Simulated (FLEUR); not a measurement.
## Energy of Ru along an even scaling of the cell

System: Ru (P6₃/mmc, 2 atoms in the cell).
Method: Kohn-Sham DFT of a periodic cell, PBE, all-electron, no spin polarisation (FLEUR MaX-R8.1 (later development tree)).

The 5 runs differ only in the geometry, by an even scaling of the cell at fixed fractional positions. The structure derives from an entry of the Crystallography Open Database.

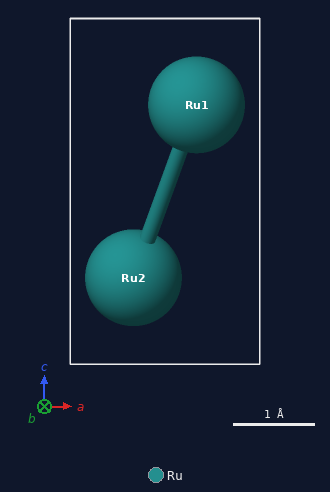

Figure 1. The structure of run 3 (ball-and-stick view of the cell of the calculation, along the b axis; atoms are numbered from 1 in the order of the input).

**Input of run 3**
```
<?xml version="1.0" encoding="UTF-8" standalone="no"?>
<fleurInput fleurInputVersion="0.39">
   <comment>
      Ru                                                                                                  
   </comment>
   <calculationSetup>
      <cutoffs Kmax="4.0" Gmax="20.0" GmaxXC="20.0" numbands="0"/>
      <scfLoop itmax="60" minDistance="0.00001" maxIterBroyd="15" imix="Anderson" alpha="0.05" precondParam="0.0" spinf="2.0" sdNocoIR="T"/>
      <coreElectrons ctail="T" frcor="F" kcrel="0" coretail_lmax="0"/>
      <xcFunctional name="pbe" relativisticCorrections="F"/>
      <magnetism jspins="1"/>
      <soc l_soc="F" theta="0.0" phi="0.0" spav="F"/>
      <expertModes spex="0" secvar="F"/>
      <geometryOptimization l_f="F" forcealpha="1.0" forcemix="BFGS" epsdisp="0.00001" epsforce="0.00001"/>
      <ldaU l_linMix="F" mixParam="0.05" spinf="1.0"/>
   </calculationSetup>
   <cell>
      <bzIntegration valenceElectrons="32.0" mode="hist" fermiSmearingEnergy="0.00183747">
         <kPointListSelection listName="default-1"/>
         <!-- k-points included here -->
         <xi:include xmlns:xi="http://www.w3.org/2001/XInclude" href="kpts.xml"> </xi:include>
      </bzIntegration>
      <!-- symmetry operations included here -->
      <xi:include xmlns:xi="http://www.w3.org/2001/XInclude" href="sym.xml"> </xi:include>
      <bulkLattice scale="1.0000000000">
         <bravaisMatrix>
            <row-1>    5.1132209479426800     0.0000000000000000     0.0000000000000000</row-1>
            <row-2>   -2.5566104739713400     4.4281792361568231     0.0000000000000000</row-2>
            <row-3>    0.0000000000000000     0.0000000000000000     8.0916182929247409</row-3>
         </bravaisMatrix>
      </bulkLattice>
   </cell>
   <atomSpecies>
      <species name="Ruthenium (Ru)" element="Ru" atomicNumber="44">
         <mtSphere radius="2.25" gridPoints="767" logIncrement="0.017"/>
         <atomicCutoffs lmax="6" lnonsphr="4"/>
         <electronConfig flipSpins="F">
            <coreConfig>(1s1/2) (2s1/2) (2p1/2) (2p3/2) (3s1/2) (3p1/2) (3p3/2) (3d3/2) (3d5/2)</coreConfig>
            <valenceConfig>(4s1/2) (4p1/2) (4p3/2) (5s1/2) (4d3/2) (4d5/2)</valenceConfig>
            <stateOccupation state="(5s1/2)" spinUp="0.500000" spinDown="0.500000"/>
            <stateOccupation state="(4d3/2)" spinUp="1.400000" spinDown="1.400000"/>
            <stateOccupation state="(4d5/2)" spinUp="2.100000" spinDown="2.100000"/>
         </electronConfig>
         <energyParameters s="5" p="5" d="4" f="4"/>
         <lo type="SCLO" l="0" n="4" eDeriv="0"/>
         <lo type="SCLO" l="1" n="4" eDeriv="0"/>
         <lo type="SCLO" l="1" n="4" eDeriv="1"/>
         <lo type="SCLO" l="2" n="4" eDeriv="2"/>
         <lo type="SCLO" l="3" n="4" eDeriv="2"/>
      </species>
   </atomSpecies>
   <atomGroups>
      <atomGroup species="Ruthenium (Ru)">
         <relPos label="                   1">-1.000/3.000 1.000/3.000 -1.000/4.000</relPos>
         <relPos label="                   2">1.000/3.000 -1.000/3.000 1.000/4.000</relPos>
         <force calculate="T" relaxXYZ="TTT"/>
      </atomGroup>
   </atomGroups>
   <output dos="F" band="F" slice="F">
      <checks vchk="F" cdinf="F"/>
      <bandDOS minEnergy="-.5*Htr" maxEnergy="0.5*Htr" sigma="0.015" storeEVData="T"/>
      <vacuumDOS vacdos="F" integ="F" star="F" nstars="0" locx1="0.0" locy1="0.0" locx2="0.0" locy2="0.0" nstm="0" tworkf="0.0"/>
      <unfoldingBand unfoldBand="F" supercellX="1" supercellY="1" supercellZ="1"/>
      <plotting iplot="0" polar="F">
         <plot TwoD="T" vec1="  1.0  0.0  0.0" vec2="  0.0  1.0  0.0" vec3="  0.0  0.0  1.0" zero="  0.0  0.0  0.0" file="plot"/>
      </plotting>
      <chargeDensitySlicing numkpt="0" minEigenval="0.0" maxEigenval="0.0" nnne="0" pallst="F"/>
      <specialOutput eonly="F"/>
      <moessbauerParams electricFieldGradient="T" isomerShift="T" coreHyperfine="T" valenceHyperfine="T"/>
      <magneticCircularDichroism mcd="F" energyLo="-10.0" energyUp="0.0"/>
   </output>
  <!-- We include the file relax.xml here to enable relaxations (see documentation) -->
  <xi:include xmlns:xi="http://www.w3.org/2001/XInclude" href="relax.xml"> <xi:fallback/> </xi:include>
</fleurInput>
```

Command:
```bash
inpgen -f crystal.txt -profile fast; fleur_MPI
```

Lattice vectors (Å) and fractional positions of run 3:
```
   2.705800    0.000000    0.000000
  -1.352900    2.343292    0.000000
   0.000000    0.000000    4.281900
Ru  0.666667  0.333333  0.750000
Ru  0.333333  0.666667  0.250000
```

Run 4 has the same physical settings and fractional positions; its lattice vectors (Å) are:
```
   2.741407    0.000000    0.000000
  -1.370703    2.374128    0.000000
   0.000000    0.000000    4.338247
```

**Results, with one run withheld**

```csv
run,volume per atom (Å³),"free energy per atom, from the lowest run given (meV)"
1,12.760,83.07
2,13.032,41.25
3,13.575,0.00
4,14.118,?
5,14.389,20.40
```

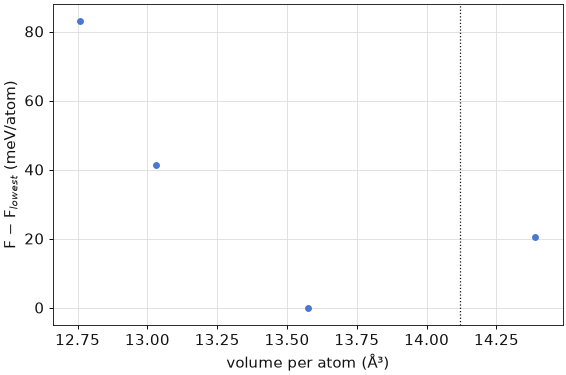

Figure 2. Free energy per atom of the runs given; the dotted line marks run 4.

Estimate the energy of run 4 from the others.

A quadratic polynomial in V^(−2/3) (the Birch–Murnaghan form), fitted to the 4 runs given, misses them by at most 0.35 meV per atom. With x = V^(−2/3) − 0.17712 Å⁻², it reads F = 6.9147 + 6531 x + 1.015e+06 x² (meV per atom). At run 4 it gives 3.86 meV per atom, and the run itself gives 4.22. The fit has its minimum at 13.789 Å³ per atom, where V d²F/dV² gives 317 GPa. Cell shape and fractional positions are held, so this is the stiffness under even scaling; the relaxed bulk modulus wasn't computed.

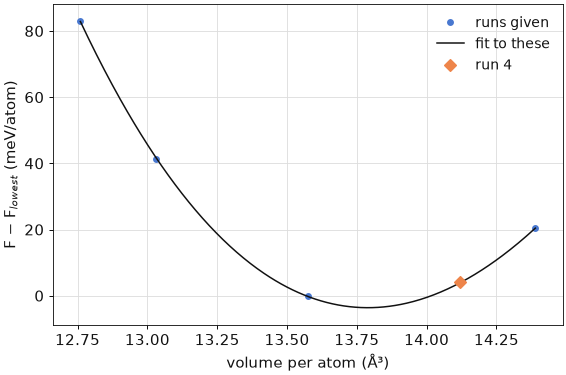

Figure 3. The fit and the withheld run.

**Output (run 4)**
```
Welcome to FLEUR        (www.flapw.de)
      MaX-Release 8.1          (www.max-centre.eu)

 ========== k-point set info ==========
 Selected k-point list: default-1
 k-point list type: mesh
 11 x 11 x 6
 Number of k points: 64

 ------------Calculation Setup---------------------------
 Number of MPI-tasks      :            1
 Number of PE/node        :            1
 Number of OMP-threads    :            1
 Most efficient MPI parallelization for:
           1           2           4           8          16          32          64
 Additional eigenvalue parallelization possible
 Number of basis functions:          288
 Approximate size of matrices (H+S) per k-point:         0.001 GB
 --------------------------------------------------------

 Iteration:     1   Distance:      19.28465186 me/bohr^3

 Iteration:     2   Distance:      17.08782760 me/bohr^3

 Iteration:     3   Distance:       5.55339807 me/bohr^3

 Iteration:     4   Distance:       2.97032437 me/bohr^3

 Iteration:     5   Distance:       1.18682615 me/bohr^3

 Iteration:     6   Distance:       1.10639504 me/bohr^3

 Iteration:     7   Distance:       0.09745304 me/bohr^3

 Iteration:     8   Distance:       0.02264810 me/bohr^3

 Iteration:     9   Distance:       0.01332986 me/bohr^3

 Iteration:    10   Distance:       0.00133682 me/bohr^3

 Iteration:    11   Distance:       0.00142421 me/bohr^3

 Iteration:    12   Distance:       0.00049581 me/bohr^3

 Iteration:    13   Distance:       0.00002833 me/bohr^3

 Iteration:    14   Distance:       0.00002350 me/bohr^3

 Iteration:    15   Distance:       0.00000219 me/bohr^3

 ********************************************************************
 Run finished successfully
 Stop message:
   all done
 ********************************************************************
```

Cost: 5 timed runs behind this (PBE equation of state; inputs of 2 atoms) took 20 to 23 s of wall time each (median 22 s), on one thread of Arm Neoverse V1. The hosts were shared with other jobs.
